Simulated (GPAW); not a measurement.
# Paramagnetic NMR shifts of Li₂MnO₂F against temperature

Li₂MnO₂F, orthorhombic, space group Cmcm (No. 63). Its Mn ions each carry a spin of 2, and some of their spin density reaches the other nuclei. That density was computed in GPAW with revPBE (U = 3.9 eV on Mn), the atoms as given and all moments parallel, and scaled down to the polarisation that a field gives above the ordering temperature, as S(S + 1)/(T − θ), with θ set to zero, which leaves the size of the shifts rough.

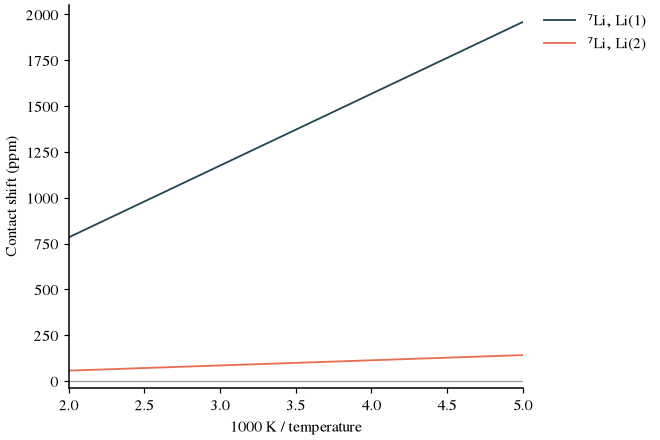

Of the nuclei drawn, Li(1) shifts most, from 1780 ppm at 220 K to 816 ppm at 480 K. Nearest Mn atoms: four at 2.81 Å from Li(1); four at 3.00 Å from Li(2). With θ = 0 the plot gives straight lines through the origin (Curie's law). Where the moments couple, real lines miss it. F and O are not drawn. Ordinary chemical shifts hardly change with temperature, so such a plot tells the two apart. Orbital shifts and those from an anisotropic g aren't included. The run says nothing on whether this crystal structure is the stable one.

Run time: 2.5 min on 4 MPI ranks of Arm Neoverse N1, shared host (GPAW, SCF, revPBE+U, spin-polarised, Li2MnO2F, 12 atoms, k-mesh 5×5×3, cutoff 500 eV).
